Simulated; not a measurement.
# SiC (F-43m): V_C, q = 0, part 2 of 2

One charge state (0) of a vacancy in SiC (F-43m), run in a cell of 54 host atoms with 1 C taken out.

Plane-wave PAW DFT, r2SCAN and PBEsol; relaxation and single points of a defect supercell.

So far: The starting structure; Geometry, r2SCAN.

## Step 2: Geometry, r2SCAN (continued)

Level of this step: plane-wave PAW DFT, r2SCAN; relaxation of all atoms of a defect supercell.

Step by step:

| step | energy less that of the first step (eV) | largest force component (eV/Å) |
| --- | --- | --- |
| 1 | 0.0000 | 1.8243 |
| 2 | -1.2242 | 1.0014 |
| 3 | -1.6745 | 0.1532 |
| 4 | -1.6801 | 0.0671 |
| 5 | -1.6820 | 0.0418 |
| 6 | -1.6828 | 0.0277 |
| 7 | -1.6830 | 0.0126 |

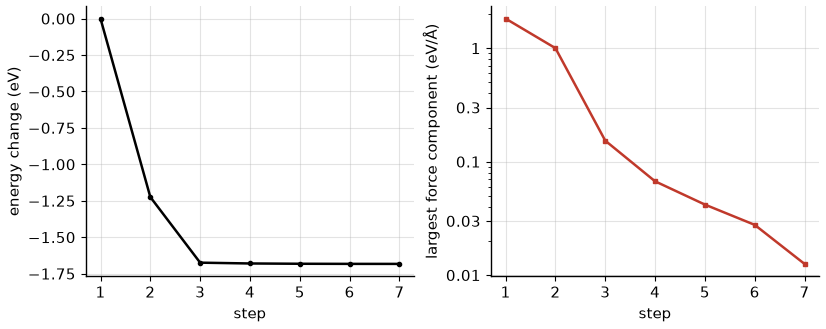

Energy and largest force along the relaxation.

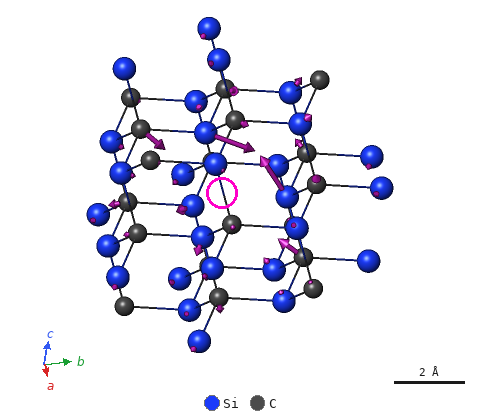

Displacements in the relaxation from the typed sites near the centre, exaggerated, the mean shift taken out; the longest in the cell stands for 0.07 Å. A ring marks the centre wherever it is empty.

The atoms that moved most (Å, from the sites as typed, ahead of the random displacement, the mean shift of all atoms taken out):

| atom | dx | dy | dz | length |
| --- | --- | --- | --- | --- |
| Si32 | 0.021 | 0.051 | -0.039 | 0.068 |
| Si28 | 0.021 | -0.045 | 0.045 | 0.067 |
| C24 | -0.001 | -0.027 | 0.028 | 0.039 |
| C31 | -0.001 | 0.028 | -0.026 | 0.039 |
| Si27 | -0.016 | -0.006 | -0.012 | 0.021 |
| C22 | -0.015 | 0.004 | -0.011 | 0.019 |
| Si44 | -0.014 | 0.006 | 0.011 | 0.019 |
| C12 | 0.003 | -0.018 | 0.003 | 0.019 |

The largest force component ends at 0.0126 eV/Å, within the tolerance of 0.02 eV/Å. The energy fell by 1.68 eV, counted from the randomly displaced start.

Neighbours of the ideal centre at the end:

| atom | distance (Å) |
| --- | --- |
| Si32 | 1.847 |
| Si28 | 1.849 |
| Si27 | 1.905 |
| Si44 | 1.905 |
| C31 | 3.041 |
| C24 | 3.043 |
| C16 | 3.078 |
| C12 | 3.082 |
| C29 | 3.086 |
| C45 | 3.087 |
| C33 | 3.088 |
| C39 | 3.090 |
| C43 | 3.092 |
| C26 | 3.093 |
| C10 | 3.094 |
| C22 | 3.099 |

## Step 3: Single point

This run also reports how far each state near the gap is spread, and the spin density at the nuclei.

Input file q0_M2.point/input.yaml:

```yaml
crystal:
  checkpoint: "../q0_M2.relax.run"
  host: checkpoint
basis:
  ecutwfc: 500
  xc_grid: 2
hamiltonian:
  xc: r2scan
kpoints:
  mp_grid: { grid: [2, 2, 2], shift: [0.5, 0.5, 0.5] }
magnetization:
  spin_polarized: true
  initial_magnetization: 2
  spin_locking: { lock_magnetization: hard }
scf:
  occupations: { method: fixed }
  max_iter: 100
output:
  forces: true
  eigenvalues: true
  charged_corrections:
    epsilon: 7.01
    static_epsilon: 10.34
    defect_position: [0.416667, 0.416667, 0.416667]
  eigenstates: { localisation: true }
  populations: true
  efg: {}
  band_densities: [{ bands: [v1, v1] }, { bands: [c1, c1] }]
  write_density: true
  write_potential: true
  volumetric_format: npy
checkpoint:
  read: "../q0_M2.relax.run"
  write: "../q0_M2.point.run"
  compress: false
  write_wavefunctions: false
  write_every: 100000
```

Started as:

```bash
> dft run input.yaml --threads 4 --pin off --max-ram 7536MiB --backend cpu --events-out ev --progress --plain --runs-dir out
```

Numbers of over 12 decimals in the logs are rounded to 6 here.

The program printed:

```text
[...]
crystal.checkpoint: the structure is that of <dir>, a `relax` run, at its step 7: its result, under r2scan at a charge of 0 e; 53 atoms read, 0 with a starting moment; crystal.structure_sha256 for this input is
[...]
Crystal: 53 atoms, lattice volume = 558.130 Å³
Basis set: ecut = 500 eV, 14163 PW (Γ), exchange–correlation on 144×144×144 points (8 copies of the dense FFT grid, shifted against one another)
Bands: 160, of which v1, the nominal top of the filled ones, is band 106 counted from 1 (105 counted from 0)
Symmetry: 1 space group operations
[...]
k-points: 4 of 8 (time reversal used)
[...]
Stability of the state it starts from, as read at its close in the collinear treatment: not read, because the mixer in use, unlike msr1, does not test its closes by its own steps (another_mixer); its run was given moments
Starting moments: Σ|m| = 2 μB on 53 of 53 sites; this step starts from the density that it was given
[...]
SCF iter   1: F=—  HF=-23809.210225 eV  |F-HF|=—  |Δ(HF+E_count)|=         —  Δρ=6.70e-7 (↑6.05e-7 ↓6.70e-7)  dr2=7.21e-9  dr2_τ=2.17e-11  dr2_m=5.97e-11  M=2.000 μB ∫|m|=2.100 μB  β_m=1.20  ethr=1.08e-11  ⟨swp⟩=3.5  Hψ=2994  notcnv=0
[...]
SCF iter   2: F=-23809.210225 eV  HF=-23809.210225 eV  |F-HF|=2.32e-9  |Δ(HF+E_count)|=   2.40e-9  Δρ=4.93e-7 (↑4.58e-7 ↓4.93e-7)  dr2=3.80e-9  dr2_τ=1.23e-11  dr2_m=2.75e-11  M=2.000 μB ∫|m|=2.100 μB  ethr=3.40e-12  ⟨swp⟩=7.0  Hψ=5357  notcnv=0
SCF 1 converged in 2 iterations: F = -23809.210225 eV  dr2 = 3.80e-9
[...]
this state was not tested for a lower state beside it, because the mixer in use, unlike msr1, does not test its closes by its own steps (another_mixer; see scf.mixing.algorithm and scf.lower_state_search)
SCF converged after 2 iterations
Magnetization: 2.0000 μB (107.0000 up, 105.0000 down)
Absolute magnetization: 2.1030 μB (∫|ρ↑−ρ↓|, with the PAW one-centre terms)
[...]
Per-site moments (μB) at R_I (Å): [(0.000673781, 0.778263), (0.00089262, 0.776147), (0.0086592, 0.776091), [... 50 left out ...]
Free energy (F): -23809.210225 eV
[...]
Internal energy: -23809.210225 eV  (E = F + TS)
E sigma→0 (E₀):  -23809.210225 eV
Fermi energy:    11.355311 (↑ 11.410970, ↓ 8.997074) eV
[...]
--- Forces (eV/Å), atoms counted from 1 ---
  atom   1  Si     0.00010892    -0.00072628    -0.00175401
  atom   2  C     -0.00171072     0.00133441    -0.00078737
  [... 9 atoms left out ...]
  atom  12  C      0.00260930    -0.00411358    -0.00364876
  [... 3 atoms left out ...]
  atom  16  C     -0.00179801     0.00485700     0.00102757
  [... 7 atoms left out ...]
  atom  24  C     -0.00183462     0.00195810    -0.00504959
  [... 2 atoms left out ...]
  atom  27  Si     0.00469265    -0.01068255     0.00317058
  atom  28  Si    -0.00180268     0.00673526     0.00965466
  atom  29  C      0.00552199     0.00332104    -0.00155675
  [... 1 atom left out ...]
  atom  31  C      0.00139725     0.00404400     0.00039676
  atom  32  Si     0.00032269    -0.01256409    -0.00089448
  [... 11 atoms left out ...]
  atom  44  Si     0.00511657     0.01256310    -0.00159437
  atom  45  C     -0.00414957    -0.00297209     0.00209982
  [... 8 atoms left out ...]
  max |Σ_I F_I| component: 1.65e-3 eV/Å
--- PAW observables at the nuclei: V_zz in 10²¹ V/m², potentials from the cell's mean, atoms counted from 1 ---
  [... 22 lines on atoms farther from the defect left out ...]
  atom  12  C  V_zz =    +0.598723   η = 0.2571   by run symmetry: allowed
            electrostatic potential = -418.278136 V   contact ρ = 864.795626 e/Å³   contact ρ_s (e/Å³): all electrons +0.226974, valence +0.233873
  [... 6 lines on atoms farther from the defect left out ...]
  atom  16  C  V_zz =    +0.626507   η = 0.2519   by run symmetry: allowed
[...]
atom  24  C  V_zz =    +1.140048   η = 0.1101   by run symmetry: allowed
[...]
atom  27  Si V_zz =    +1.697996   η = 0.0586   by run symmetry: allowed
[...]
atom  28  Si V_zz =    +4.192190   η = 0.2882   by run symmetry: allowed
[...]
atom  29  C  V_zz =    +0.461405   η = 0.1273   by run symmetry: allowed
[...]
atom  31  C  V_zz =    +1.140096   η = 0.1147   by run symmetry: allowed
[...]
atom  32  Si V_zz =    +4.116411   η = 0.3082   by run symmetry: allowed
[...]
atom  44  Si V_zz =    +2.801577   η = 0.0372   by run symmetry: allowed
[...]
atom  45  C  V_zz =    +0.404976   η = 0.2571   by run symmetry: allowed
[...]
--- Band table (eV; the first three rows and the last of 8) ---
[...]
[... further k-points left out ...]
--- Löwdin populations: 53 sites ---
  site symbol       q [e]    m [muB]
     0     Si      2.8969     0.0020
     1      C      5.0217     0.0026
  [... 9 atoms left out ...]
    11      C      4.9999     0.0255
  [... 3 atoms left out ...]
    15      C      4.9991     0.0250
  [... 7 atoms left out ...]
    23      C      4.9836     0.0022
  [... 2 atoms left out ...]
    26     Si      3.2766     0.4810
    27     Si      3.1915     0.2368
    28      C      5.0066     0.0465
  [... 1 atom left out ...]
    30      C      4.9832     0.0018
    31     Si      3.1942     0.2422
  [... 11 atoms left out ...]
    43     Si      3.2348     0.4008
    44      C      5.0054     0.0430
  [... 8 atoms left out ...]
  spilling = 0.010534 (of n_electrons = 212.000000)
--- Band densities, each state counted as filled ---
  window                                       electrons  max residual (eV)  cut levels
  bands: [v1, v1]                    1.000000 + 1.000000             3.1e-5           0
  bands: [c1, c1]                    1.000000 + 1.000000             1.9e-5           0
```

Elapsed: 58 s, on 4 threads of Arm Neoverse V1, shared host; peak memory 2.7 GiB; 3.8 min of CPU time.

From eigenstates.tsv, first k-point; energies on the run's zero. The participation number counts the atoms that a state is spread over, of 53; bands count from 0.

| spin | band | energy (eV) | occupation | participation | largest share on | share |
| --- | --- | --- | --- | --- | --- | --- |
| down | 99 | 8.358 | 1.00 | 37.4 | C31 | 0.04 |
| down | 100 | 8.414 | 1.00 | 38.5 | C53 | 0.05 |
| down | 101 | 8.514 | 1.00 | 36.3 | C53 | 0.04 |
| down | 102 | 8.526 | 1.00 | 35.9 | C53 | 0.05 |
| down | 103 | 8.989 | 1.00 | 34.0 | C6 | 0.04 |
| down | 104 | 8.997 | 1.00 | 34.4 | C14 | 0.05 |
| down | 105 | 11.837 | 0.00 | 16.3 | Si27 | 0.19 |
| down | 106 | 12.104 | 0.00 | 45.4 | Si44 | 0.06 |
| down | 107 | 12.116 | 0.00 | 45.1 | Si32 | 0.05 |
| down | 108 | 12.388 | 0.00 | 38.2 | Si27 | 0.09 |
| down | 109 | 12.420 | 0.00 | 14.9 | Si28 | 0.16 |
| up | 101 | 8.484 | 1.00 | 36.5 | C53 | 0.04 |
| up | 102 | 8.492 | 1.00 | 35.8 | C18 | 0.05 |
| up | 103 | 8.963 | 1.00 | 33.4 | C6 | 0.05 |
| up | 104 | 8.963 | 1.00 | 33.5 | C14 | 0.05 |
| up | 105 | 10.855 | 1.00 | 8.6 | Si27 | 0.28 |
| up | 106 | 11.411 | 1.00 | 8.5 | Si44 | 0.28 |
| up | 107 | 11.784 | 0.00 | 10.9 | Si32 | 0.19 |
| up | 108 | 12.033 | 0.00 | 47.9 | Si32 | 0.04 |
| up | 109 | 12.114 | 0.00 | 45.5 | Si44 | 0.05 |
| up | 110 | 12.236 | 0.00 | 48.1 | Si27 | 0.04 |
| up | 111 | 12.817 | 0.00 | 48.6 | Si32 | 0.04 |

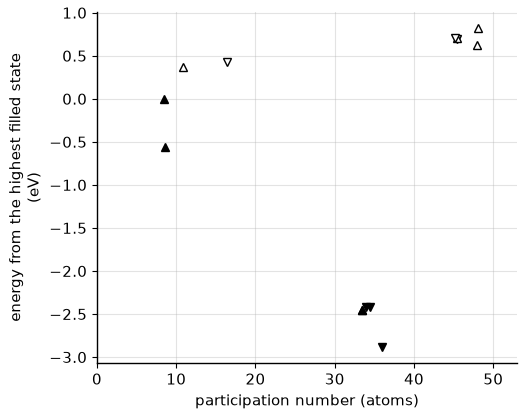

States next to the filling edge at the first k-point: energy against spread. Filled marks are occupied, open marks empty; triangles up and down are the spins.

Under r2SCAN at the first k-point of a 2×2×2 shifted mesh, the highest filled state is spin up, spread over 8 of 53 atoms, and the lowest empty one, 0.37 eV above it, is spin up, spread over 11 of 53 atoms.

Valence electrons by atom (Löwdin), nearest atoms first, with the excess over far atoms of the same element, which can also hold differences between inequivalent host sites (the log counts sites from 0):

| atom | distance from the centre (Å) | electrons | excess |
| --- | --- | --- | --- |
| Si32 | 1.85 | 3.194 | 0.297 |
| Si28 | 1.85 | 3.191 | 0.294 |
| Si27 | 1.90 | 3.277 | 0.379 |
| Si44 | 1.90 | 3.235 | 0.337 |
| C31 | 3.04 | 4.983 | -0.038 |
| C24 | 3.04 | 4.984 | -0.038 |
| C16 | 3.08 | 4.999 | -0.022 |
| C12 | 3.08 | 5.000 | -0.022 |

The largest moments in the atoms' spheres: Si27 0.11, Si44 0.09, Si32 0.05, Si28 0.05, C10 0.04, C33 0.04 μB.

Isotropic hyperfine couplings from the contact spin densities (Fermi contact term with core polarisation, no dipolar part), the largest:

| atom | isotope | distance from the centre (Å) | contact spin density (e/Å³) | A (MHz) |
| --- | --- | --- | --- | --- |
| Si27 | 29Si | 1.90 | 3.76 | -247.4 |
| Si44 | 29Si | 1.90 | 3.14 | -206.6 |
| Si32 | 29Si | 1.85 | 2.06 | -135.8 |
| Si28 | 29Si | 1.85 | 2.01 | -132.4 |
| Si3 | 29Si | 4.74 | 0.402 | -26.5 |
| Si7 | 29Si | 4.74 | 0.400 | -26.3 |
| C10 | 13C | 3.09 | 0.305 | 25.4 |
| Si9 | 29Si | 4.75 | 0.385 | -25.3 |
| Si21 | 29Si | 4.74 | 0.359 | -23.7 |
| C33 | 13C | 3.09 | 0.280 | 23.4 |

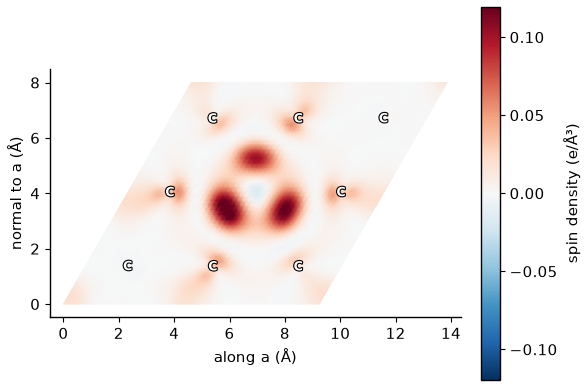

Spin density in the ac plane at fractional y = 0.417, through the centre, with atoms of C within 0.45 Å of it.

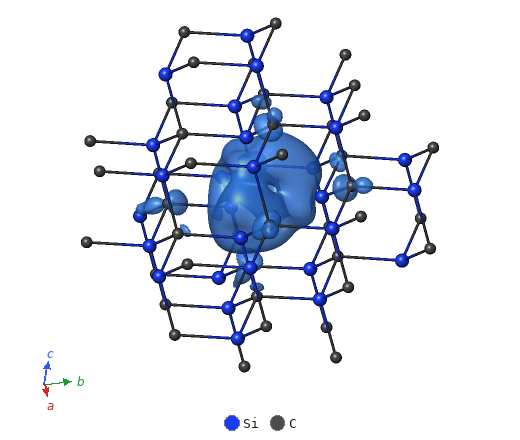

Surface of spin density = 0.025 e/Å³, which holds about 50 % of the integral of its size. Atoms within 5.5 Å of the centre are drawn.

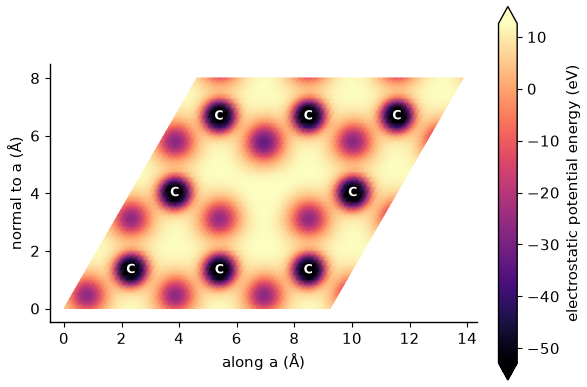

Electrostatic potential energy in the ac plane at fractional y = 0.417, through the centre, with atoms of C within 0.45 Å of it. With pseudopotentials it is smooth inside the atoms' cores, unlike the true potential.

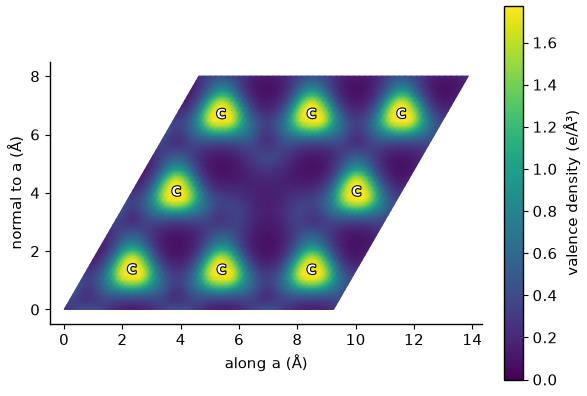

Valence density in the ac plane at fractional y = 0.417, through the centre, with atoms of C within 0.45 Å of it. It is the smooth field of the valence electrons, not physical close to the nuclei.

## Step 4: Single point, PBEsol

PBEsol on the same structure is run to see how far the result rests on the functional, though not on the errors that semilocal functionals share.

Input file q0_M2.pbesol/input.yaml:

```yaml
crystal:
  checkpoint: "../q0_M2.relax.run"
  host: checkpoint
basis:
  ecutwfc: 420
  xc_grid: 2
hamiltonian:
  xc: pbesol
kpoints:
  mp_grid: { grid: [2, 2, 2], shift: [0.5, 0.5, 0.5] }
magnetization:
  spin_polarized: true
  initial_magnetization: 2
  spin_locking: { lock_magnetization: hard }
scf:
  occupations: { method: fermi_dirac, width: 0.01 }
  max_iter: 100
output:
  forces: true
  eigenvalues: true
  charged_corrections:
    epsilon: 7.01
    static_epsilon: 10.34
    defect_position: [0.416667, 0.416667, 0.416667]
checkpoint:
  write: "../q0_M2.pbesol.run"
  compress: false
  write_wavefunctions: false
  write_every: 100000
```

The program printed:

```text
[...]
Crystal: 53 atoms, lattice volume = 558.130 Å³
Basis set: ecut = 420 eV, 10969 PW (Γ), exchange–correlation on 128×128×128 points (8 copies of the dense FFT grid, shifted against one another)
Bands: 160, of which v1, the nominal top of the filled ones, is band 106 counted from 1 (105 counted from 0)
Symmetry: 1 space group operations
[...]
k-points: 4 of 8 (time reversal used)
[...]
Starting moments: Σ|m| = 2 μB on 53 of 53 sites
[...]
SCF iter   1: F=—  HF=-23248.496144 eV  |F-HF|=—  |Δ(HF+E_count)|=         —  Δρ=7.33e-2 (↑7.11e-2 ↓7.33e-2)  dr2=1.47e2  dr2_m=5.05e-2  M=2.000 μB ∫|m|=2.000 μB  β_m=0.30  ethr=3.10e-3  ⟨swp⟩=6.0  Hψ=5728  notcnv=0  defer=168
[...]
spin=Collinear: Kerker preconditioning applied to the charge; magnetization (m = ρ↑ − ρ↓) channel mixes plain (no charge-response kernel on spin).
[...]
--- Forces (eV/Å), atoms counted from 1 ---
  atom   1  Si    -0.00914474    -0.00962586    -0.01115413
  atom   2  C      0.01829450    -0.00795374    -0.01405973
  [... 9 atoms left out ...]
  atom  12  C     -0.01701482    -0.03589481     0.02571046
  [... 3 atoms left out ...]
  atom  16  C     -0.04391298     0.06128252    -0.03959398
  [... 7 atoms left out ...]
  atom  24  C      0.05267671     0.00554730    -0.00320077
  [... 2 atoms left out ...]
  atom  27  Si    -0.12675345    -0.07852410    -0.02336197
  atom  28  Si    -0.11389321     0.23886444    -0.22121672
  atom  29  C     -0.00450644    -0.04302204     0.05335453
  [... 1 atom left out ...]
  atom  31  C      0.07481163     0.00888570     0.00369234
  atom  32  Si    -0.15508721    -0.23723817     0.23251790
  [... 11 atoms left out ...]
  atom  44  Si    -0.10737343     0.03184512     0.06428396
  atom  45  C      0.05176934    -0.13444832    -0.13180114
  [... 8 atoms left out ...]
  max |Σ_I F_I| component: 5.84e-6 eV/Å
--- Band table (eV; the first three rows and the last of 8) ---
[...]
[... further k-points left out ...]
[key lines of the parts left out:]
SCF converged after 12 iterations
Magnetization: 2.0000 μB (107.0000 up, 105.0000 down)
Free energy (F): -23203.879770 eV
Fermi energy:    10.934351 (↑ 11.125966, ↓ 9.906562) eV
```

Run time: 60 s. Hardware: 4 threads; peak memory 2.1 GiB.

In the SCF lines HF is the Harris–Foulkes energy and dr2 the Hartree energy of the density residual, in eV; the loop may stop once dr2 is under the threshold and the program's other checks hold. Hψ counts applications of the Hamiltonian.

Under PBEsol at a 2×2×2 shifted mesh the largest force component on this structure is 0.24 eV/Å, so it isn't at rest in these settings.

The largest moments in the atoms' spheres: Si27 0.08, Si44 0.06, Si28 0.05, Si32 0.05, C29 0.03, C33 0.03 μB.

From the caveats of place-levels on the r2SCAN run of this state at a 2×2×2 shifted mesh, each cut to its opening words:

- charge 0 (2 μB): filled levels lie above empty ones at the fixed electron count
- charge 0 (2 μB): flagged: stability check not made

## Step 5: Results

| Quantity | Value |
| --- | --- |
| charge | 0 |
| total moment | 2.00 μB, locked in the input |
| energy over the lowest state of this charge, uncorrected | 0.13 eV |
| energy gained in the first finished relaxation of this state as set up | 1.68 eV, from the randomly displaced start |
| largest displacement from the ideal sites (r2SCAN) | 0.07 Å |
| atoms nearest to the centre (r2SCAN) | Si 1.85, Si 1.85, Si 1.90, Si 1.90, C 3.04, C 3.04, C 3.08, C 3.08, C 3.09, C 3.09, C 3.09, C 3.09, C 3.09, C 3.09 Å |
| highest filled state at the first k-point | spin up, spread over 8 of 53 atoms |
| lowest empty state at the first k-point | 0.37 eV above it, spin up, spread over 11 of 53 atoms |
| largest contact hyperfine coupling | -247 MHz (29Si, Si27) |

**Reading.** At charge 0 the cell relaxes by 1.68 eV from its start (a figure that depends in part on that start) in its first finished relaxation; after the last one (r2SCAN) atoms stand up to 0.07 Å from the ideal sites; at the first k-point the highest filled state is spread over 8 of 53 atoms and the lowest empty one lies 0.37 eV above it. place-levels (r2SCAN) holds charge 0 at 0 μB (lowest) and 2 μB (0.13 eV over the lowest), and puts (+1/0) at 1.69 eV and (0/−2) at 2.16 eV (with band filling) above the valence top, with a gap of 1.71 eV. Another run of this charge, with another spin or start, lies 0.13 eV lower under r2SCAN at a 2×2×2 shifted mesh, a margin that sampling or further relaxation can turn. The energy fell by 1.683 eV from the randomly displaced start; against the sites as typed, Si32 ends farthest off, by 0.07 Å, once the mean shift is taken out. Limits: r2SCAN makes the gap too small and tends to spread out bound carriers.

[Logs are printed without paths, hosts, clocks, repeated set-up lines and the standing remarks that a program may print on its own settings, such as how far it seeks lower states.]

[Hosts, paths, dates, database ids (printed as entryN), source tags and the programs' standing remarks are cut or masked in the printed files.]

[A defect's name tells the site on which it was built; relaxed atoms can leave that site.]

[For some hosts the program warned that the k-mesh of the response run may be too coarse for force constants and the static dielectric constant; such warnings are not shown here.]
